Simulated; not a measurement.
## Charge state +2 of F_N in AlN (F-43m)

Aim: the structure, spin and electronic states of F_N in AlN (F-43m) with charge +2. The model is a cell of 54 host atoms with 1 N taken out and 1 F put in.

Program: an electronic-structure code. Level of theory: plane-wave PAW DFT, r2SCAN and PBEsol; relaxation and single points of a defect supercell at fixed charge in a uniform background. Results are calculated unless marked as measured.

## (1) The starting structure

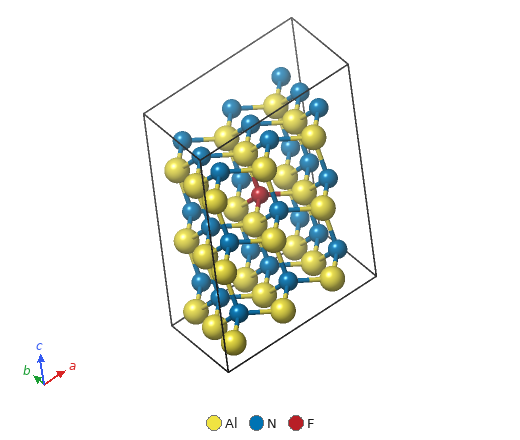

The starting structure, seen slightly off an axis (aluminium yellow, nitrogen blue, fluorine red).

The cell holds 54 atoms: 27 Al, 26 N and 1 F. Its edges and angles: a = 9.270 Å, b = 9.270 Å, c = 9.270 Å, α = 60.0°, β = 60.0°, γ = 60.0°. It derives from AlN (space group F-43m). Nearest the centre at fractional (0.417, 0.417, 0.417): F28 at 0.00 Å, Al27 at 1.89 Å, Al29 at 1.89 Å, Al33 at 1.89 Å, Al45 at 1.89 Å, N16 at 3.09 Å, N24 at 3.09 Å, N12 at 3.09 Å. The cell carries charge +2.

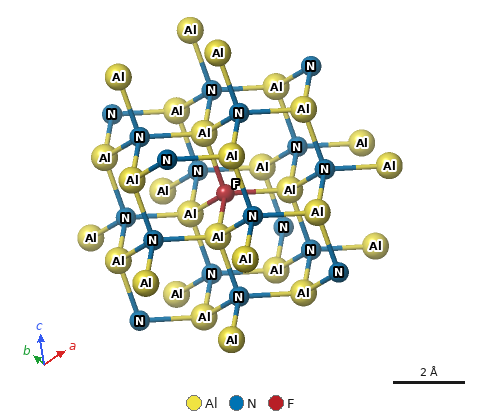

The atoms within 5 Å of the centre.

Structure file:

```xyz
54
Lattice="0.0000 6.5546 6.5546 6.5546 0.0000 6.5546 6.5546 6.5546 0.0000" Properties=species:S:1:pos:R:3 pbc="T T T"
Al    0.0000    0.0000    0.0000
N     1.0924    1.0924    1.0924
Al    2.1849    2.1849    0.0000
N     3.2773    3.2773    1.0924
Al    4.3698    4.3698    0.0000
N     5.4622    5.4622    1.0924
Al    2.1849    0.0000    2.1849
N     3.2773    1.0924    3.2773
Al    4.3698    2.1849    2.1849
N     5.4622    3.2773    3.2773
Al    6.5546    4.3698    2.1849
N     7.6471    5.4622    3.2773
Al    4.3698    0.0000    4.3698
N     5.4622    1.0924    5.4622
Al    6.5546    2.1849    4.3698
N     7.6471    3.2773    5.4622
Al    8.7395    4.3698    4.3698
N     9.8320    5.4622    5.4622
Al    0.0000    2.1849    2.1849
N     1.0924    3.2773    3.2773
Al    2.1849    4.3698    2.1849
N     3.2773    5.4622    3.2773
Al    4.3698    6.5546    2.1849
N     5.4622    7.6471    3.2773
Al    2.1849    2.1849    4.3698
N     3.2773    3.2773    5.4622
Al    4.3698    4.3698    4.3698
F     5.4622    5.4622    5.4622
Al    6.5546    6.5546    4.3698
N     7.6471    7.6471    5.4622
Al    4.3698    2.1849    6.5546
N     5.4622    3.2773    7.6471
Al    6.5546    4.3698    6.5546
N     7.6471    5.4622    7.6471
Al    8.7395    6.5546    6.5546
N     9.8320    7.6471    7.6471
Al    0.0000    4.3698    4.3698
N     1.0924    5.4622    5.4622
Al    2.1849    6.5546    4.3698
N     3.2773    7.6471    5.4622
Al    4.3698    8.7395    4.3698
N     5.4622    9.8320    5.4622
Al    2.1849    4.3698    6.5546
N     3.2773    5.4622    7.6471
Al    4.3698    6.5546    6.5546
N     5.4622    7.6471    7.6471
Al    6.5546    8.7395    6.5546
N     7.6471    9.8320    7.6471
Al    4.3698    4.3698    8.7395
N     5.4622    5.4622    9.8320
Al    6.5546    6.5546    8.7395
N     7.6471    7.6471    9.8320
Al    8.7395    8.7395    8.7395
N     9.8320    9.8320    9.8320
```

The host's dielectric constants go in as inputs: 4.64 for the electrons alone, 8.52 with the ions, computed on the host (DFPT, PBEsol, on the r2SCAN cell), and a cell off the functional's own equilibrium shifts the ionic part.

The cell's shortest repeat is 9.3 Å.

## (2) Relaxation, r2SCAN

Each atom starts 0.05 Å or so off its site in a random direction: a symmetric start keeps its symmetry, and would miss off-centre moves and Jahn–Teller distortions. Forces are taken at one point at (¼, ¼, ¼). The cell holds 2 electrons fewer than the neutral one, with a uniform background that keeps it neutral on the whole.

qp2.relax/input.yaml

```yaml
crystal:
  lattice:
    - [0.0, 6.55463774, 6.55463774]
    - [6.55463774, 0.0, 6.55463774]
    - [6.55463774, 6.55463774, 0.0]
  atoms:
    - { symbol: Al, position: [0.0, 0.0, 0.0] }
    - { symbol: "N", position: [0.08333333, 0.08333333, 0.08333333] }
    - { symbol: Al, position: [0.0, 0.0, 0.33333333] }
    - { symbol: "N", position: [0.08333333, 0.08333333, 0.41666667] }
    - { symbol: Al, position: [0.0, 0.0, 0.66666667] }
    - { symbol: "N", position: [0.08333333, 0.08333333, 0.75] }
    - { symbol: Al, position: [0.0, 0.33333333, 0.0] }
    - { symbol: "N", position: [0.08333333, 0.41666667, 0.08333333] }
    - { symbol: Al, position: [0.0, 0.33333333, 0.33333333] }
    - { symbol: "N", position: [0.08333333, 0.41666667, 0.41666667] }
    - { symbol: Al, position: [0.0, 0.33333333, 0.66666667] }
    - { symbol: "N", position: [0.08333333, 0.41666667, 0.75] }
    - { symbol: Al, position: [0.0, 0.66666667, 0.0] }
    - { symbol: "N", position: [0.08333333, 0.75, 0.08333333] }
    - { symbol: Al, position: [0.0, 0.66666667, 0.33333333] }
    - { symbol: "N", position: [0.08333333, 0.75, 0.41666667] }
    - { symbol: Al, position: [0.0, 0.66666667, 0.66666667] }
    - { symbol: "N", position: [0.08333333, 0.75, 0.75] }
    - { symbol: Al, position: [0.33333333, 0.0, 0.0] }
    - { symbol: "N", position: [0.41666667, 0.08333333, 0.08333333] }
    - { symbol: Al, position: [0.33333333, 0.0, 0.33333333] }
    - { symbol: "N", position: [0.41666667, 0.08333333, 0.41666667] }
    - { symbol: Al, position: [0.33333333, 0.0, 0.66666667] }
    - { symbol: "N", position: [0.41666667, 0.08333333, 0.75] }
    - { symbol: Al, position: [0.33333333, 0.33333333, 0.0] }
    - { symbol: "N", position: [0.41666667, 0.41666667, 0.08333333] }
    - { symbol: Al, position: [0.33333333, 0.33333333, 0.33333333] }
    - { symbol: F, position: [0.41666667, 0.41666667, 0.41666667] }
    - { symbol: Al, position: [0.33333333, 0.33333333, 0.66666667] }
    - { symbol: "N", position: [0.41666667, 0.41666667, 0.75] }
    - { symbol: Al, position: [0.33333333, 0.66666667, 0.0] }
    - { symbol: "N", position: [0.41666667, 0.75, 0.08333333] }
    - { symbol: Al, position: [0.33333333, 0.66666667, 0.33333333] }
    - { symbol: "N", position: [0.41666667, 0.75, 0.41666667] }
    - { symbol: Al, position: [0.33333333, 0.66666667, 0.66666667] }
    - { symbol: "N", position: [0.41666667, 0.75, 0.75] }
    - { symbol: Al, position: [0.66666667, 0.0, 0.0] }
    - { symbol: "N", position: [0.75, 0.08333333, 0.08333333] }
    - { symbol: Al, position: [0.66666667, 0.0, 0.33333333] }
    - { symbol: "N", position: [0.75, 0.08333333, 0.41666667] }
    - { symbol: Al, position: [0.66666667, 0.0, 0.66666667] }
    - { symbol: "N", position: [0.75, 0.08333333, 0.75] }
    - { symbol: Al, position: [0.66666667, 0.33333333, 0.0] }
    - { symbol: "N", position: [0.75, 0.41666667, 0.08333333] }
    - { symbol: Al, position: [0.66666667, 0.33333333, 0.33333333] }
    - { symbol: "N", position: [0.75, 0.41666667, 0.41666667] }
    - { symbol: Al, position: [0.66666667, 0.33333333, 0.66666667] }
    - { symbol: "N", position: [0.75, 0.41666667, 0.75] }
    - { symbol: Al, position: [0.66666667, 0.66666667, 0.0] }
    - { symbol: "N", position: [0.75, 0.75, 0.08333333] }
    - { symbol: Al, position: [0.66666667, 0.66666667, 0.33333333] }
    - { symbol: "N", position: [0.75, 0.75, 0.41666667] }
    - { symbol: Al, position: [0.66666667, 0.66666667, 0.66666667] }
    - { symbol: "N", position: [0.75, 0.75, 0.75] }
  host:
    repeats: [3, 3, 3]
    atoms:
      - { symbol: Al, position: [0.0, 0.0, 0.0] }
      - { symbol: "N", position: [0.25, 0.25, 0.25] }
total_charge: 2
basis:
  ecutwfc: 500
  xc_grid: 2
hamiltonian:
  xc: r2scan
kpoints:
  mp_grid: { grid: [1, 1, 1], shift: [0.25, 0.25, 0.25] }
scf:
  occupations: { method: fixed }
  max_iter: 80
output:
  forces: true
  charged_corrections:
    epsilon: 4.64
    static_epsilon: 8.52
    defect_position: [0.416667, 0.416667, 0.416667]
relax:
  f_tol: 0.02
  max_steps: 80
  random_displacement: { amplitude: 0.05, seed: 3291 }
checkpoint:
  write: "../qp2.relax.run"
  compress: false
  write_wavefunctions: true
  write_every: 100000
```

On the command line:

```bash
$ dft run input.yaml --threads 4 --pin off --max-ram 7536MiB --backend cpu --events-out ev --progress --plain --runs-dir out
```

Numbers of over 12 decimals in the logs are rounded to 6 here.

What it wrote:

```text
[... repeated set-up lines and file paths are left out, and long positions are rounded to six places ...]
Engine: dft, aarch64-unknown-linux-gnu
Pseudopotentials: kind: paw
Pseudopotential: Al, paw, valence charge 3, recommended cutoff 500 eV (meta_gga), Al.paw
Pseudopotential: N, paw, valence charge 5, recommended cutoff 500 eV (meta_gga), N.paw
Pseudopotential: F, paw, valence charge 7, recommended cutoff 500 eV (meta_gga), F.paw
Functional definition: r2SCAN
  parameter k0 = 0.174
  parameter k1 = 0.065
  parameter a1 = 4.9479
  exchange = r2scan_x(k0 = k0, k1 = k1, a1 = a1)
  correlation = r2scan_c
Crystal: 54 atoms, lattice volume = 563.217 Å³
Basis set: ecut = 500 eV, 14331 PW (Γ), exchange–correlation on 144×144×144 points (8 copies of the dense FFT grid, shifted against one another)
Bands: 162, of which v1, the nominal top of the filled ones, is band 108 counted from 1 (107 counted from 0)
Symmetry: 1 space group operations
k-points: 1
Non-local potential: Al, projectors of the file, l = 0: 2, l = 1: 2, l = 2: 1
Non-local potential: N, projectors of the file, l = 0: 2, l = 1: 2, l = 2: 1
Non-local potential: F, projectors of the file, l = 0: 2, l = 1: 2, l = 2: 1
PAW form: soft (Blöchl's): semilocal exchange-correlation on the pseudo side does not see the compensation charge
PAW frozen core: Al, regenerated for the run's functional (the file was generated under x = pbe(κ = 0.804, μ = 0.219515), c = pbe(β = 0.066725))
PAW frozen core: N, regenerated for the run's functional (the file was generated under x = pbe(κ = 0.804, μ = 0.219515), c = pbe(β = 0.066725))
PAW frozen core: F, regenerated for the run's functional (the file was generated under x = pbe(κ = 0.804, μ = 0.219515), c = pbe(β = 0.066725))
PAW one-centre angular grid: Al, 302 points (default); XC on 160 Gauss nodes
PAW one-centre angular grid: N, 302 points (default); XC on 160 Gauss nodes
PAW one-centre angular grid: F, 302 points (default); XC on 160 Gauss nodes
Initial density: superposition of atomic densities (neutral atoms scaled as one to the charged cell's electrons: chi_scale 0, normalization atom), corrected by the library's trained network
Initial wavefunctions: pseudopotential atomic-orbital guess
Functional: x = r2scan, c = r2scan; τ floored in thin density (d = 2e-4 eV/Å³)
SCF iter   1: F=—  HF=-25501.445167 eV  |F-HF|=—  |Δ(HF+E_count)|=         —  Δρ=2.11e-2  dr2=3.72e0  dr2_τ=4.92e0  ethr=1.77e-3  ⟨swp⟩=5.0  Hψ=560  notcnv=0  defer=51
preconditioner: auto → Resta (q_TF=auto, 2.326 Å⁻¹)  ε∞=3.6  [insulator: Δε(μ)=3.331 eV  Ē_g=14.307 eV  n_scr=112 (ndim 8)  ℏωp=22.9 eV  f_vac=0.000  ε∞_Penn≈3.6]
SCF iter   2: F=—  HF=-25502.387284 eV  |F-HF|=—  |Δ(HF+E_count)|=   9.42e-1  Δρ=7.63e-3  dr2=3.97e-1  dr2_τ=5.70e-2  ethr=1.72e-3  ⟨swp⟩=2.0  Hψ=257  notcnv=0  defer=50
SCF iter   3: F=—  HF=-25502.376210 eV  |F-HF|=—  |Δ(HF+E_count)|=   1.11e-2  Δρ=3.30e-3  dr2=5.82e-2  dr2_τ=2.75e-3  ethr=1.84e-4  ⟨swp⟩=3.0  Hψ=159  notcnv=0  defer=52
SCF iter   4: F=—  HF=-25502.371847 eV  |F-HF|=—  |Δ(HF+E_count)|=   4.36e-3  Δρ=6.34e-4  dr2=1.87e-3  dr2_τ=1.62e-4  ethr=2.69e-5  ⟨swp⟩=3.0  Hψ=224  notcnv=0  defer=52
SCF iter   5: F=—  HF=-25502.371671 eV  |F-HF|=—  |Δ(HF+E_count)|=   1.76e-4  Δρ=3.43e-4  dr2=4.08e-4  dr2_τ=5.82e-5  ethr=8.65e-7  ⟨swp⟩=2.0  Hψ=272  notcnv=0  defer=52
SCF iter   6: F=—  HF=-25502.371603 eV  |F-HF|=—  |Δ(HF+E_count)|=   6.83e-5  Δρ=5.34e-5  dr2=1.35e-5  dr2_τ=1.09e-6  ethr=1.89e-7  ⟨swp⟩=2.0  Hψ=218  notcnv=0  defer=52
SCF iter   7: F=-25502.371605 eV  HF=-25502.371606 eV  |F-HF|=9.86e-7  |Δ(HF+E_count)|=   2.48e-6  Δρ=1.74e-5  dr2=1.88e-6  dr2_τ=2.04e-7  ethr=4.63e-9  ⟨swp⟩=4.0  Hψ=390  notcnv=0
SCF 1 converged in 7 iterations: F = -25502.371605 eV  dr2 = 1.88e-6
  greatest PAW one-centre occupation: 0.935 electrons in one spin orbital (limit 2), on the F atom at site 27 (counted from 0), in its partial waves of l = 0
relax step   1: F+E_penalty+E_count = -25502.37160453 eV  Δ(F+E_penalty+E_count) = +0.000e0 eV  max|allowed force component| = 3.785e0 eV/Å  Δτ_max = 0.0000 Å  (7 SCF iters, dr2 threshold 1.00e-5 eV, accepted)
[... the SCF cycles and remarks between the steps are left out from here to the last step ...]
relax step   2: F+E_penalty+E_count = -25505.24466712 eV  Δ(F+E_penalty+E_count) = -2.873e0 eV  max|allowed force component| = 1.896e0 eV/Å  Δτ_max = 0.1337 Å  (6 SCF iters, dr2 threshold 1.00e-4 eV, accepted)
relax step   3: F+E_penalty+E_count = -25506.23177451 eV  Δ(F+E_penalty+E_count) = -9.871e-1 eV  max|allowed force component| = 1.463e-1 eV/Å  Δτ_max = 0.1380 Å  (6 SCF iters, dr2 threshold 1.00e-4 eV, accepted)
relax step   4: F+E_penalty+E_count = -25506.23622030 eV  Δ(F+E_penalty+E_count) = -4.446e-3 eV  max|allowed force component| = 2.136e-2 eV/Å  Δτ_max = 0.0082 Å  (5 SCF iters, dr2 threshold 1.34e-6 eV, accepted)
relax step   5: F+E_penalty+E_count = -25506.23548476 eV  Δ(F+E_penalty+E_count) = +7.355e-4 eV  max|allowed force component| = 4.128e-2 eV/Å  Δτ_max = 0.0024 Å  (5 SCF iters, rejected (line search))
SCF iter   1: F=—  HF=-25506.236739 eV  |F-HF|=—  |Δ(HF+E_count)|=         —  Δρ=2.37e-4  dr2=3.32e-4  dr2_τ=9.45e-4  ethr=1.71e-6  ⟨swp⟩=4.0  Hψ=321  notcnv=0  defer=52
SCF iter   2: F=—  HF=-25506.236673 eV  |F-HF|=—  |Δ(HF+E_count)|=   6.56e-5  Δρ=1.23e-4  dr2=9.18e-5  dr2_τ=1.43e-6  ethr=1.54e-7  ⟨swp⟩=3.0  Hψ=255  notcnv=0  defer=50
SCF iter   3: F=—  HF=-25506.236388 eV  |F-HF|=—  |Δ(HF+E_count)|=   2.84e-4  Δρ=2.82e-5  dr2=3.19e-6  dr2_τ=7.19e-7  ethr=4.25e-8  ⟨swp⟩=2.0  Hψ=218  notcnv=0  defer=50
SCF iter   4: F=—  HF=-25506.236389 eV  |F-HF|=—  |Δ(HF+E_count)|=   1.87e-7  Δρ=1.04e-5  dr2=4.15e-7  dr2_τ=4.75e-8  ethr=1.48e-9  ⟨swp⟩=2.0  Hψ=219  notcnv=0  defer=50
SCF iter   5: F=-25506.236389 eV  HF=-25506.236389 eV  |F-HF|=2.33e-9  |Δ(HF+E_count)|=   1.60e-7  Δρ=3.24e-6  dr2=4.66e-8  dr2_τ=3.81e-9  ethr=4.63e-11  ⟨swp⟩=4.0  Hψ=433  notcnv=0
SCF 6 converged in 5 iterations: F = -25506.236389 eV  dr2 = 4.66e-8
relax step   6: F+E_penalty+E_count = -25506.23638879 eV  Δ(F+E_penalty+E_count) = -1.685e-4 eV  max|allowed force component| = 1.265e-2 eV/Å  Δτ_max = 0.0012 Å  (5 SCF iters, accepted)
NSCF: frozen V_eff on 1 k-points
the band table was solved once a step of the walk had ended and its energy, with any forces and stress, was formed, with the checks that follow a solve (976 applications of the Hamiltonian). They found nothing against the state; [...]
iter 1 solved again at ethr=2.15e-11 eV; its pass at ethr=3.10e-3 eV (dr2=4.65e-8 eV) is discarded
SCF iter   1: F=—  HF=-25506.236389 eV  |F-HF|=—  |Δ(HF+E_count)|=         —  Δρ=3.25e-6  dr2=4.66e-8  dr2_τ=3.81e-9  ethr=2.15e-11  ⟨swp⟩=1.0  Hψ=453  notcnv=0
SCF iter   2: F=-25506.236389 eV  HF=-25506.236389 eV  |F-HF|=2.59e-9  |Δ(HF+E_count)|=   1.28e-9  Δρ=1.87e-6  dr2=1.60e-8  dr2_τ=5.63e-10  ethr=2.15e-11  ⟨swp⟩=3.0  Hψ=355  notcnv=0
SCF 7 converged in 2 iterations: F = -25506.236389 eV  dr2 = 1.60e-8
NSCF: frozen V_eff on 1 k-points
the band table was solved once a step of the walk had ended and its energy, with any forces and stress, was formed, with the checks that follow a solve (649 applications of the Hamiltonian). They found nothing against the state; [...]
SCF converged after 2 iterations
Free energy (F): -25506.236389 eV
Harris-Foulkes:  -25506.236389 eV  (|F-HF|=2.59e-9)
Internal energy: -25506.236389 eV  (E = F + TS)
E sigma→0 (E₀):  -25506.236389 eV
Fermi energy:    6.750909 eV
--- Per-component energies (eV) ---
  E_band       = 264.073553
  E_kinetic    = 4390.765611
  E_local      = -6476.972721  (includes V_loc(G=0)·N_el)
  E_nonlocal   = 1488.488145
  E_hartree    = 2295.989578
  E_xc         = -2669.264465
  E_vxc        = -3221.295832  (∫ρ·V_xc dr)
  E_paw        = -16339.557083  (= ΣΔE_a)
  E_vpaw       = -683.712022  (= ΣTr[D̂ρ^β])
  E_aug_tail   = 0.001442  (compensation charges beyond the density's cutoff)
  E_vtau       = 174.819748  (kinetic-family band-sum trace: ∫τ·v_τ [+ j·A + Jᵃ·Aᵃ] dr)
  E_ewald      = -8193.263909
  E_core_change = -2.422988  (= ΣΔE_core)
  E_smearing   = -0.000000  (= −TS)
  E_closure    = -0.000000  (closes the sum)
  E_deformation_potential = 34.327862  (in the stress; not in F)
  Σ components = -25506.236389   (vs F -25506.236389, Δ=0.00e0)
--- Forces (eV/Å), atoms counted from 1 ---
  atom   1  Al     0.00032221     0.00031104    -0.00283515
  atom   2  N     -0.00232300    -0.00360193    -0.00368442
  [... 9 atoms left out ...]
  atom  12  N     -0.00170716    -0.00440820    -0.00070305
  [... 3 atoms left out ...]
  atom  16  N      0.00071297    -0.00312244    -0.00478839
  [... 7 atoms left out ...]
  atom  24  N     -0.00244811    -0.00118892    -0.00270688
  [... 2 atoms left out ...]
  atom  27  Al     0.00031803     0.00318385     0.00088084
  atom  28  F     -0.00078540    -0.01352087     0.00723521
  atom  29  Al     0.00301333     0.00461128    -0.00666341
  atom  30  N     -0.00261938    -0.00076203     0.00017729
  [... 1 atom left out ...]
  atom  32  N     -0.00243888    -0.00089873    -0.00273209
  atom  33  Al    -0.00952179     0.00681586    -0.01111108
  [... 11 atoms left out ...]
  atom  45  Al    -0.00058696    -0.00411787    -0.00018544
  [... 9 atoms left out ...]
  max |Σ_I F_I| component: 1.20e-1 eV/Å
--- Charged-cell corrections in eV (Makov–Payne, q = +2.000 e, ε = 8.520) ---
  F (periodic)     = -25506.236389  (uncorrected; the corrections below are reported, never added to it)
  E_corr1          = +1.182197  (monopole, q²α_M/2εL)
  F Makov-Payne    = -25505.054192  (F + E_corr1; no measured alignment; for a localised charge, not one spread in a band: unchecked)
  no potential alignment in this run, which stands beside a crystal: run the host's input off dft write-host-input, and read the two finished runs by dft place-levels (neither reads a slab, a wire or a sheet, whose cell leaves a vacuum)
--- Band table (eV) ---
  k-point 0: bands = ["-20.3158", "-8.8255", "-8.1346", "-7.8150", [... 154 left out ...] "17.8602", "17.8773", "18.4509", "18.6246"]
--- Relaxed structure (6 steps of the walk, 5 accepted, 0 SCFs on fresh bases) ---
  F+E_penalty+E_count = -25506.23638879 eV   max|allowed force component| = 1.265e-2 eV/Å
  atoms:
    - { symbol: Al, position: [-0.001243, -0.001046, -0.000250] }
    - { symbol: N, position: [0.082712, 0.082918, 0.083681] }
    [... 9 atoms left out ...]
    - { symbol: N, position: [0.083062, 0.416834, 0.748807] }
    [... 3 atoms left out ...]
    - { symbol: N, position: [0.083035, 0.748048, 0.417623] }
    [... 7 atoms left out ...]
    - { symbol: N, position: [0.416687, 0.083248, 0.748741] }
    [... 2 atoms left out ...]
    - { symbol: Al, position: [0.322459, 0.322641, 0.323401] }
    - { symbol: F, position: [0.416163, 0.415540, 0.417576] }
    - { symbol: Al, position: [0.322874, 0.323047, 0.696056] }
    - { symbol: N, position: [0.416687, 0.416901, 0.748838] }
    [... 1 atom left out ...]
    - { symbol: N, position: [0.416674, 0.748148, 0.083878] }
    - { symbol: Al, position: [0.322603, 0.696239, 0.323469] }
    [... 11 atoms left out ...]
    - { symbol: Al, position: [0.695539, 0.322831, 0.323732] }
    [... 9 atoms left out ...]
```

Run time: 49 s. Hardware: 4 threads of Arm Neoverse V1, shared host; peak memory 1.2 GiB.

[end of part 1 of 2]

[Logs are printed without paths, hosts, clocks, repeated set-up lines and the standing remarks that a program may print on its own settings, such as how far it seeks lower states.]

[Hosts, paths, dates, database ids (printed as entryN), source tags and the programs' standing remarks are cut or masked in the printed files.]

[A defect's name tells the site on which it was built; relaxed atoms can leave that site.]

[For some hosts the program warned that the k-mesh of the response run may be too coarse for force constants and the static dielectric constant; such warnings are not shown here.]
